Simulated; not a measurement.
# C5F5N: energies up the ladder, part 1 of 2

Aim: energies up the ladder, for C5F5N, with the cost of each level.

Program: an electronic-structure code. Level of theory: the levels named in each step. These are calculated values, not measurements.

**Experimental background.**

“Perfluorination of Aromatic Compounds Reinforce Their van der Waals Interactions with Rare Gases: The Rotational Spectrum of Pentafluoropyridine-Ne”, 2021, pmc:8746256 quotes, for the gas of C5F5N: rotational constant 623.112 ± 0.00016 MHz.

The results are compared with them further down.

## 1. The starting structure

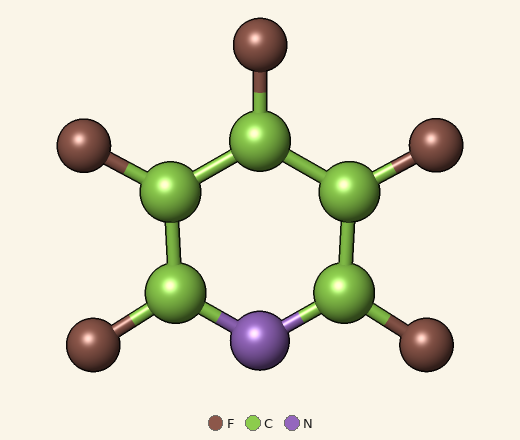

Start, viewed from a chosen angle; fluorine brown, carbon green, nitrogen purple.

Structure file:

```xyz
11

F     2.3390   -1.5552    0.0174
C     1.1901   -0.9042    0.0137
N     0.1002   -1.6290    0.0860
C    -1.0713   -1.0385    0.0881
F    -2.1326   -1.8211    0.1595
C    -1.2263    0.3483    0.0202
F    -2.4273    0.9200    0.0298
C    -0.0691    1.1237   -0.0584
F    -0.1504    2.4446   -0.1278
C     1.1750    0.4907   -0.0641
F     2.2977    1.1999   -0.1409
```

## 2. A rough first relaxation, PBE-D4/def2-SVP

The input, input.yaml:

```yaml
crystal:
  periodic: [false, false, false]
  atoms:
    - { symbol: F, position_ang: [2.33898, -1.55515, 0.01735] }
    - { symbol: C, position_ang: [1.19007, -0.90416, 0.0137] }
    - { symbol: "N", position_ang: [0.10017, -1.62897, 0.08603] }
    - { symbol: C, position_ang: [-1.07132, -1.0385, 0.08809] }
    - { symbol: F, position_ang: [-2.13258, -1.82106, 0.15954] }
    - { symbol: C, position_ang: [-1.22629, 0.34828, 0.02017] }
    - { symbol: F, position_ang: [-2.42728, 0.92003, 0.0298] }
    - { symbol: C, position_ang: [-0.06912, 1.12366, -0.05844] }
    - { symbol: F, position_ang: [-0.15044, 2.44462, -0.12776] }
    - { symbol: C, position_ang: [1.175, 0.49066, -0.06412] }
    - { symbol: F, position_ang: [2.29768, 1.19993, -0.14087] }
basis:
  gaussian: { orbitals: def2-SVP }
hamiltonian:
  xc: pbe
  dispersion: d4
relax:
  f_tol: 0.03
  max_steps: 200
```

Run with:

```
dft run input.yaml --threads 4 --pin off --max-ram 10240MiB --backend cpu --events-out ev --progress --plain --runs-dir out
```

Output, cut to the lines that bear on the results:

```text
Warning: RAYON_NUM_THREADS=4 ignored (pool sized by the plan → 4); use --threads N
[...]
Functional definition: PBE
[...]
1702 factors; their error is unknown
[...]
mean field -20222.32761609 eV, -743.1568327055 hartree, gradient 4.9e-5 eV, S^2 0.000000; 0 other end points of the search recorded, 0 dependent functions left out
[...]
reference -20222.32763382 eV, -743.1568333567 hartree; 41, 41 occupied and 113, 113 virtual orbitals, 1702 factors
relax step   1: F+E_penalty+E_count = -20222.65895461 eV  Δ(F+E_penalty+E_count) = +0.000e0 eV  max|allowed force component| = 6.354e-1 eV/Å  Δτ_max = 0.0000 Å  (31 SCF iters, accepted)
[...]
relax step   3: F+E_penalty+E_count = -20222.68791063 eV  Δ(F+E_penalty+E_count) = -2.601e-3 eV  max|allowed force component| = 2.127e-1 eV/Å  Δτ_max = 0.0200 Å  (33 SCF iters, accepted)
[...]
relax step   4: F+E_penalty+E_count = -20222.68938470 eV  Δ(F+E_penalty+E_count) = -1.474e-3 eV  max|allowed force component| = 1.674e-2 eV/Å  Δτ_max = 0.0074 Å  (34 SCF iters, accepted)
1702 factors; their error is unknown
[...]
mean field -20222.35977684 eV, -743.1580145911 hartree, gradient 1.1e-5 eV, S^2 0.000000; 1 other end points of the search recorded, 0 dependent functions left out
[...]
reference -20222.35979453 eV, -743.1580152413 hartree; 41, 41 occupied and 113, 113 virtual orbitals, 1702 factors
Total energy: -20222.68940239 eV, -743.1701281067 hartree
Atom 0 at     2.371014    -1.545872     0.010867 Å, force    -0.011630     0.009342    -0.000269 eV/Å
Atom 1 at     1.197690    -0.913197     0.012701 Å, force     0.016740    -0.010298     0.000532 eV/Å
Atom 2 at     0.100346    -1.640539     0.086060 Å, force    -0.000433     0.008684    -0.000614 eV/Å
Atom 3 at    -1.077765    -1.048422     0.090272 Å, force    -0.015531    -0.012296     0.001241 eV/Å
Atom 4 at    -2.165406    -1.815458     0.165543 Å, force     0.010394     0.010602    -0.001021 eV/Å
Atom 5 at    -1.238328     0.346418     0.019486 Å, force    -0.001769    -0.006508     0.000566 eV/Å
Atom 6 at    -2.438369     0.925477     0.025072 Å, force     0.000351     0.002922    -0.000193 eV/Å
Atom 7 at    -0.068943     1.124917    -0.058802 Å, force    -0.000158     0.002911    -0.000279 eV/Å
Atom 8 at    -0.149948     2.447926    -0.128109 Å, force     0.000230    -0.002015     0.000154 eV/Å
Atom 9 at     1.186935     0.490554    -0.063084 Å, force     0.002591    -0.006187     0.000041 eV/Å
Atom 10 at     2.307644     1.207537    -0.136517 Å, force    -0.000785     0.002843    -0.000157 eV/Å
Dipole moment:    -0.014320     0.233954    -0.012270 e Å
```

Run time: 12 s. Hardware: 4 threads of Intel Xeon Platinum 8488C (Sapphire Rapids), shared host; peak memory 0.23 GiB.

Step by step:

```csv
step,E - E(step 1) (eV),largest force component (eV/Å)
1,0.0000,0.6354
2,-0.0264,0.2436
3,-0.0290,0.2127
4,-0.0304,0.0167
```

Step 1 is the start.

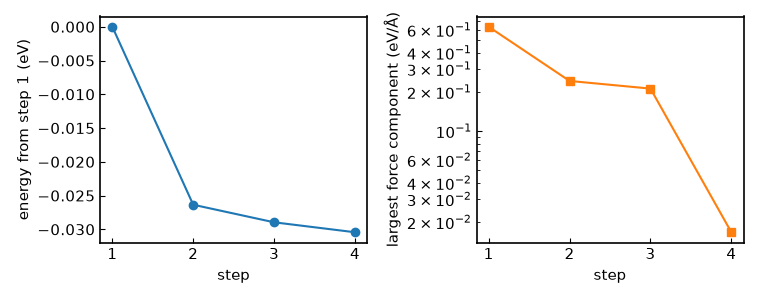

Energy and largest force along the relaxation.

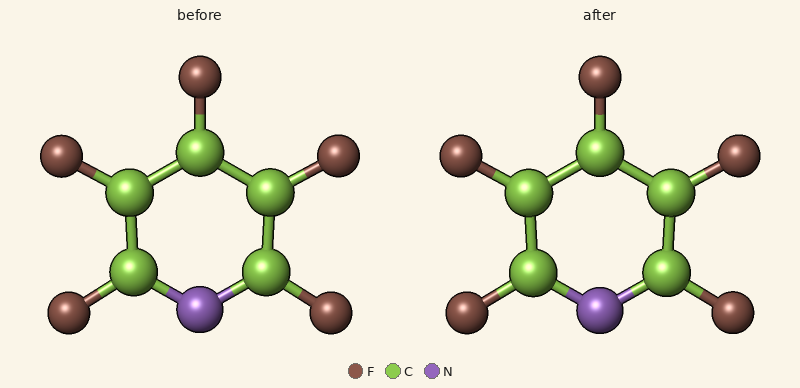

Before and after, at one scale.

Before: Bond lengths: F1–C2 1.321 Å, C2–N3 1.311 Å, N3–C4 1.312 Å, C4–F5 1.321 Å, C4–C6 1.397 Å, C6–F7 1.330 Å, C6–C8 1.395 Å, C8–F9 1.325 Å, C2–C10 1.397 Å, C8–C10 1.396 Å, C10–F11 1.330 Å. Angles (14 of 16 angles, heavy atoms first): F1–C2–N3 116.8°, F1–C2–C10 120.1°, N3–C2–C10 123.1°, C2–N3–C4 119.6°, N3–C4–F5 116.8°, N3–C4–C6 123.1°, F5–C4–C6 120.1°, C4–C6–F7 121.8°, C4–C6–C8 117.5°, F7–C6–C8 120.7°, C6–C8–F9 120.4°, C6–C8–C10 119.2°, F9–C8–C10 120.4°, C2–C10–C8 117.5°.

After: Bond lengths: F1–C2 1.333 Å, C2–N3 1.319 Å, N3–C4 1.319 Å, C4–F5 1.333 Å, C4–C6 1.406 Å, C6–F7 1.332 Å, C6–C8 1.407 Å, C8–F9 1.327 Å, C2–C10 1.406 Å, C8–C10 1.407 Å, C10–F11 1.332 Å. Angles (14 of 16 angles, heavy atoms first): F1–C2–N3 118.1°, F1–C2–C10 118.7°, N3–C2–C10 123.2°, C2–N3–C4 119.7°, N3–C4–F5 118.1°, N3–C4–C6 123.2°, F5–C4–C6 118.7°, C4–C6–F7 122.3°, C4–C6–C8 117.2°, F7–C6–C8 120.6°, C6–C8–F9 120.2°, C6–C8–C10 119.5°, F9–C8–C10 120.2°, C2–C10–C8 117.2°.

## 3. Relaxation, PBE0-D4/def2-TZVP

The input, input.yaml:

```yaml
crystal:
  periodic: [false, false, false]
  atoms:
    - { symbol: F, position_ang: [2.37101449, -1.54587244, 0.01086711] }
    - { symbol: C, position_ang: [1.19769026, -0.91319687, 0.01270144] }
    - { symbol: "N", position_ang: [0.10034579, -1.64053868, 0.08606024] }
    - { symbol: C, position_ang: [-1.07776501, -1.0484223, 0.09027245] }
    - { symbol: F, position_ang: [-2.16540632, -1.81545795, 0.16554316] }
    - { symbol: C, position_ang: [-1.238328, 0.3464177, 0.01948625] }
    - { symbol: F, position_ang: [-2.43836925, 0.92547698, 0.02507163] }
    - { symbol: C, position_ang: [-0.06894283, 1.12491719, -0.058802] }
    - { symbol: F, position_ang: [-0.14994752, 2.44792581, -0.128109] }
    - { symbol: C, position_ang: [1.18693464, 0.49055379, -0.06308416] }
    - { symbol: F, position_ang: [2.30764375, 1.20753677, -0.13651712] }
basis:
  gaussian: { orbitals: def2-TZVP }
hamiltonian:
  xc: pbe0
  dispersion: d4
relax:
  f_tol: 0.002
  max_steps: 150
```

Run with:

```
dft run input.yaml --threads 4 --pin off --max-ram 10240MiB --backend cpu --events-out ev --progress --plain --runs-dir out
```

Output, cut to the lines that bear on the results:

```text
Warning: RAYON_NUM_THREADS=4 ignored (pool sized by the plan → 4); use --threads N
[...]
Functional definition: PBE0
[...]
1835 factors; their error is unknown
[...]
mean field -20245.85257233 eV, -744.0213589013 hartree, gradient 4.7e-5 eV, S^2 0.000000; 0 other end points of the search recorded, 0 dependent functions left out
[...]
reference -20245.85259499 eV, -744.0213597341 hartree; 41, 41 occupied and 300, 300 virtual orbitals, 1835 factors
relax step   1: F+E_penalty+E_count = -20246.13001589 eV  Δ(F+E_penalty+E_count) = +0.000e0 eV  max|allowed force component| = 7.034e-1 eV/Å  Δτ_max = 0.0000 Å  (32 SCF iters, accepted)
[...]
relax step   4: F+E_penalty+E_count = -20246.21304698 eV  Δ(F+E_penalty+E_count) = -1.502e-5 eV  max|allowed force component| = 9.208e-3 eV/Å  Δτ_max = 0.0003 Å  (34 SCF iters, accepted)
[...]
Atom 1 at     1.180880    -0.899654     0.012532 Å, force    -0.000498    -0.000924     0.000108 eV/Å
Atom 2 at     0.099434    -1.625637     0.085294 Å, force    -0.000010     0.000321    -0.000020 eV/Å
Atom 3 at    -1.062733    -1.032993     0.088978 Å, force     0.000604    -0.000865    -0.000009 eV/Å
Atom 4 at    -2.138368    -1.793009     0.163406 Å, force     0.000150     0.000691    -0.000035 eV/Å
Atom 5 at    -1.220242     0.340645     0.019277 Å, force    -0.000882     0.000022     0.000051 eV/Å
Atom 6 at    -2.410353     0.914399     0.024842 Å, force    -0.000183    -0.000054     0.000009 eV/Å
Atom 7 at    -0.067907     1.108005    -0.057912 Å, force    -0.000011     0.000272    -0.000024 eV/Å
Atom 8 at    -0.148127     2.418458    -0.126564 Å, force     0.000012    -0.000214     0.000015 eV/Å
Atom 9 at     1.169682     0.482680    -0.062144 Å, force     0.000870     0.000120    -0.000054 eV/Å
Atom 10 at     2.281174     1.193220    -0.134990 Å, force     0.000181    -0.000035    -0.000005 eV/Å
Dipole moment:    -0.013447     0.219674    -0.011508 e Å
```

Wall time 60 s (4 threads of Intel Xeon Platinum 8488C (Sapphire Rapids), shared host); peak memory 1.4 GiB.

Relaxation path:

```
step  E - E(step 1) (eV)  largest force component (eV/Å)
   1              0.0000                          0.7034
   2             -0.0765                          0.2328
   3             -0.0830                          0.0305
   4             -0.0830                          0.0092
   5             -0.0830                          0.0009
```

Step 1 is the start.

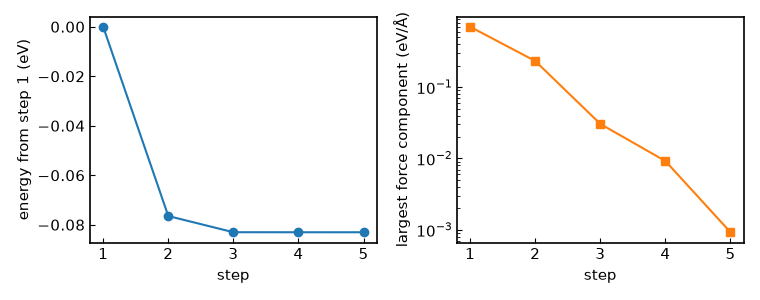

Energy and largest force along the relaxation.

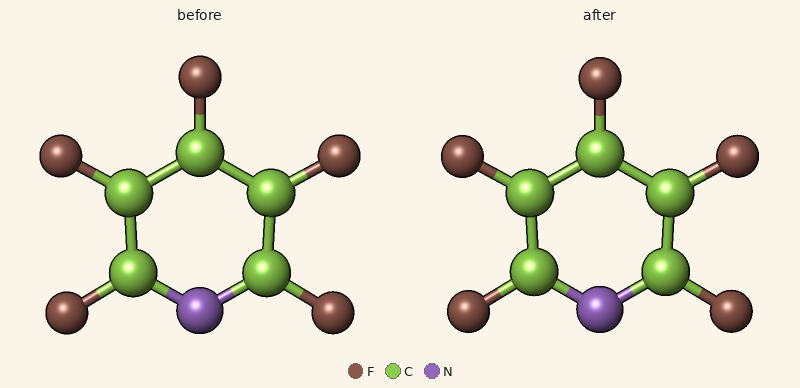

Before and after, at one scale. The change is too small to see at this scale.

Before: Bond lengths: F1–C2 1.333 Å, C2–N3 1.319 Å, N3–C4 1.319 Å, C4–F5 1.333 Å, C4–C6 1.406 Å, C6–F7 1.332 Å, C6–C8 1.407 Å, C8–F9 1.327 Å, C2–C10 1.406 Å, C8–C10 1.407 Å, C10–F11 1.332 Å. Angles (14 of 16 angles, heavy atoms first): F1–C2–N3 118.1°, F1–C2–C10 118.7°, N3–C2–C10 123.2°, C2–N3–C4 119.7°, N3–C4–F5 118.1°, N3–C4–C6 123.2°, F5–C4–C6 118.7°, C4–C6–F7 122.3°, C4–C6–C8 117.2°, F7–C6–C8 120.6°, C6–C8–F9 120.2°, C6–C8–C10 119.5°, F9–C8–C10 120.2°, C2–C10–C8 117.2°.

After: Bond lengths: F1–C2 1.319 Å, C2–N3 1.305 Å, N3–C4 1.305 Å, C4–F5 1.319 Å, C4–C6 1.384 Å, C6–F7 1.321 Å, C6–C8 1.387 Å, C8–F9 1.315 Å, C2–C10 1.384 Å, C8–C10 1.387 Å, C10–F11 1.321 Å. Angles (14 of 16 angles, heavy atoms first): F1–C2–N3 117.7°, F1–C2–C10 118.8°, N3–C2–C10 123.5°, C2–N3–C4 119.1°, N3–C4–F5 117.7°, N3–C4–C6 123.5°, F5–C4–C6 118.8°, C4–C6–F7 122.2°, C4–C6–C8 117.2°, F7–C6–C8 120.6°, C6–C8–F9 120.3°, C6–C8–C10 119.5°, F9–C8–C10 120.3°, C2–C10–C8 117.2°.

## 4. Relaxation, PBE0-D4/def2-SVP

The input, input.yaml:

```yaml
crystal:
  periodic: [false, false, false]
  atoms:
    - { symbol: F, position_ang: [2.34142919, -1.52677237, 0.01077094] }
    - { symbol: C, position_ang: [1.1808804, -0.89965361, 0.01253175] }
    - { symbol: "N", position_ang: [0.09943384, -1.62563739, 0.08529446] }
    - { symbol: C, position_ang: [-1.06273298, -1.03299268, 0.08897762] }
    - { symbol: F, position_ang: [-2.13836755, -1.7930093, 0.16340585] }
    - { symbol: C, position_ang: [-1.22024196, 0.34064476, 0.01927688] }
    - { symbol: F, position_ang: [-2.41035276, 0.91439901, 0.02484202] }
    - { symbol: C, position_ang: [-0.06790707, 1.10800451, -0.05791211] }
    - { symbol: F, position_ang: [-0.14812701, 2.4184577, -0.12656365] }
    - { symbol: C, position_ang: [1.16968174, 0.48267971, -0.06214393] }
    - { symbol: F, position_ang: [2.28117415, 1.19321964, -0.13498983] }
basis:
  gaussian: { orbitals: def2-SVP }
hamiltonian:
  xc: pbe0
  dispersion: d4
relax:
  f_tol: 0.004
  max_steps: 80
```

Run with:

```
dft run input.yaml --threads 4 --pin off --max-ram 10240MiB --backend cpu --events-out ev --progress --plain --runs-dir out
```

Output, cut to the lines that bear on the results:

```text
Warning: RAYON_NUM_THREADS=4 ignored (pool sized by the plan → 4); use --threads N
[...]
[... 1 set-up line as earlier in the session ...]
[...]
1710 factors; integrals over basis functions are off by at most 3.1e-4 eV
[...]
mean field -20222.05873626 eV, -743.1469515537 hartree, gradient 1.5e-5 eV, S^2 0.000000; 0 other end points of the search recorded, 0 dependent functions left out
[...]
reference -20222.05874935 eV, -743.1469520349 hartree; 41, 41 occupied and 113, 113 virtual orbitals, 1710 factors
relax step   1: F+E_penalty+E_count = -20222.33907932 eV  Δ(F+E_penalty+E_count) = +0.000e0 eV  max|allowed force component| = 5.787e-1 eV/Å  Δτ_max = 0.0000 Å  (31 SCF iters, accepted)
[...]
relax step   4: F+E_penalty+E_count = -20222.34991513 eV  Δ(F+E_penalty+E_count) = -4.317e-5 eV  max|allowed force component| = 3.048e-2 eV/Å  Δτ_max = 0.0008 Å  (23 SCF iters, accepted)
[...]
Atom 1 at     1.188165    -0.905776     0.012641 Å, force    -0.000250    -0.000644     0.000067 eV/Å
Atom 2 at     0.099454    -1.625964     0.085312 Å, force    -0.000019     0.000302    -0.000016 eV/Å
Atom 3 at    -1.069218    -1.039933     0.089553 Å, force     0.000327    -0.000613    -0.000001 eV/Å
Atom 4 at    -2.143599    -1.795164     0.163680 Å, force     0.000177    -0.000672     0.000038 eV/Å
Atom 5 at    -1.227079     0.343250     0.019348 Å, force    -0.000733    -0.000372     0.000050 eV/Å
Atom 6 at    -2.415024     0.913605     0.025033 Å, force    -0.000484     0.001995    -0.000093 eV/Å
Atom 7 at    -0.068363     1.115458    -0.058303 Å, force     0.000109    -0.001777     0.000093 eV/Å
Atom 8 at    -0.148411     2.423095    -0.126807 Å, force    -0.000044     0.000714    -0.000037 eV/Å
Atom 9 at     1.176151     0.486076    -0.062530 Å, force     0.000773    -0.000284    -0.000016 eV/Å
Atom 10 at     2.285908     1.192984    -0.135127 Å, force     0.000237     0.002038    -0.000118 eV/Å
Dipole moment:    -0.013906     0.227158    -0.011900 e Å
```

It took 20 s on 4 threads of Intel Xeon Platinum 8488C (Sapphire Rapids), shared host; peak memory 0.52 GiB.

The steps of the relaxation:

| step | E - E(step 1) (eV) | largest force component (eV/Å) |
| --- | --- | --- |
| 1 | 0.0000 | 0.5787 |
| 2 | -0.0094 | 0.2510 |
| 3 | -0.0108 | 0.0600 |
| 4 | -0.0108 | 0.0305 |
| 5 | -0.0109 | 0.0020 |

Step 1 is the start.

Before: Bond lengths: F1–C2 1.319 Å, C2–N3 1.305 Å, N3–C4 1.305 Å, C4–F5 1.319 Å, C4–C6 1.384 Å, C6–F7 1.321 Å, C6–C8 1.387 Å, C8–F9 1.315 Å, C2–C10 1.384 Å, C8–C10 1.387 Å, C10–F11 1.321 Å. Angles (14 of 16 angles, heavy atoms first): F1–C2–N3 117.7°, F1–C2–C10 118.8°, N3–C2–C10 123.5°, C2–N3–C4 119.1°, N3–C4–F5 117.7°, N3–C4–C6 123.5°, F5–C4–C6 118.8°, C4–C6–F7 122.2°, C4–C6–C8 117.2°, F7–C6–C8 120.6°, C6–C8–F9 120.3°, C6–C8–C10 119.5°, F9–C8–C10 120.3°, C2–C10–C8 117.2°.

After: Bond lengths: F1–C2 1.315 Å, C2–N3 1.307 Å, N3–C4 1.307 Å, C4–F5 1.315 Å, C4–C6 1.394 Å, C6–F7 1.318 Å, C6–C8 1.395 Å, C8–F9 1.312 Å, C2–C10 1.394 Å, C8–C10 1.395 Å, C10–F11 1.318 Å. Angles (14 of 16 angles, heavy atoms first): F1–C2–N3 118.2°, F1–C2–C10 118.7°, N3–C2–C10 123.1°, C2–N3–C4 119.8°, N3–C4–F5 118.2°, N3–C4–C6 123.1°, F5–C4–C6 118.7°, C4–C6–F7 122.1°, C4–C6–C8 117.3°, F7–C6–C8 120.6°, C6–C8–F9 120.3°, C6–C8–C10 119.5°, F9–C8–C10 120.3°, C2–C10–C8 117.3°.

## 5. Frequencies, PBE0-D4/def2-SVP

The input, input.yaml:

```yaml
crystal:
  periodic: [false, false, false]
  atoms:
    - { symbol: F, position_ang: [2.34688503, -1.52829106, 0.01068922] }
    - { symbol: C, position_ang: [1.18816523, -0.90577557, 0.01264086] }
    - { symbol: "N", position_ang: [0.09945386, -1.62596443, 0.08531158] }
    - { symbol: C, position_ang: [-1.06921818, -1.03993316, 0.08955283] }
    - { symbol: F, position_ang: [-2.14359855, -1.79516356, 0.16367995] }
    - { symbol: C, position_ang: [-1.22707891, 0.34324996, 0.01934824] }
    - { symbol: F, position_ang: [-2.41502376, 0.91360515, 0.02503295] }
    - { symbol: C, position_ang: [-0.06836333, 1.11545789, -0.05830258] }
    - { symbol: F, position_ang: [-0.14841088, 2.42309491, -0.12680662] }
    - { symbol: C, position_ang: [1.17615133, 0.48607553, -0.06252962] }
    - { symbol: F, position_ang: [2.28590815, 1.19298433, -0.13512681] }
basis:
  gaussian: { orbitals: def2-SVP }
hamiltonian:
  xc: pbe0
  dispersion: d4
phonons: {}
```

Run with:

```
dft run input.yaml --threads 4 --pin off --max-ram 10240MiB --backend cpu --events-out ev --progress --plain --runs-dir out
```

Output, cut to the lines that bear on the results:

```text
Warning: RAYON_NUM_THREADS=4 ignored (pool sized by the plan → 4); use --threads N
[...]
[... 1 set-up line as earlier in the session ...]
[...]
1708 factors; integrals over basis functions are off by at most 3.3e-4 eV
[...]
mean field -20222.07023776 eV, -743.1473742263 hartree, gradient 1.6e-5 eV, S^2 0.000000; 0 other end points of the search recorded, 0 dependent functions left out
[...]
reference -20222.07025091 eV, -743.1473747095 hartree; 41, 41 occupied and 113, 113 virtual orbitals, 1708 factors
[...]
1708 factors; integrals over basis functions are off by at most 3.3e-4 eV
mean field -20222.07016900 eV, -743.1473716994 hartree, gradient 1.4e-6 eV, S^2 0.000000; 0 other end points of the search recorded, 0 dependent functions left out
[...]
reference -20222.07018215 eV, -743.1473721827 hartree; 41, 41 occupied and 113, 113 virtual orbitals, 1708 factors
[...]
1708 factors; integrals over basis functions are off by at most 3.3e-4 eV
[...]
Atom 3 at    -1.069218    -1.039933     0.089553 Å, force     0.000333    -0.000619     0.000023 eV/Å
Atom 4 at    -2.143599    -1.795164     0.163680 Å, force     0.000176    -0.000672     0.000031 eV/Å
Atom 5 at    -1.227079     0.343250     0.019348 Å, force    -0.000730    -0.000372     0.000043 eV/Å
Atom 6 at    -2.415024     0.913605     0.025033 Å, force    -0.000485     0.001996    -0.000093 eV/Å
Atom 7 at    -0.068363     1.115458    -0.058303 Å, force     0.000109    -0.001779     0.000093 eV/Å
Atom 8 at    -0.148411     2.423095    -0.126807 Å, force    -0.000044     0.000715    -0.000037 eV/Å
Atom 9 at     1.176151     0.486076    -0.062530 Å, force     0.000770    -0.000283    -0.000008 eV/Å
Atom 10 at     2.285908     1.192984    -0.135127 Å, force     0.000238     0.002039    -0.000118 eV/Å
Dipole moment:    -0.013906     0.227158    -0.011900 e Å
Vibrations: 119.53 155.72 218.31 266.02 269.28 322.66 353.38 356.82 447.33 462.83 479.27 607.32 619.72 686.34 693.96 710.35 760.47 1031.18 1135.17 1242.49 1360.25 1398.72 1517.92 1590.51 1613.21 1714.01 1737.95 cm⁻¹, zero-point energy 1.355812 eV
```

Wall time 57 s (4 threads of Intel Xeon Platinum 8488C (Sapphire Rapids), shared host); peak memory 0.52 GiB.

Harmonic frequencies (cm⁻¹; negative: imaginary): 120, 156, 218, 266, 269, 323, 353, 357, 447, 463, 479, 607, 620, 686, 694, 710, 760, 1031, 1135, 1242, 1360, 1399, 1518, 1591, 1613, 1714, 1738.

(Continued in part 2 of 2.)
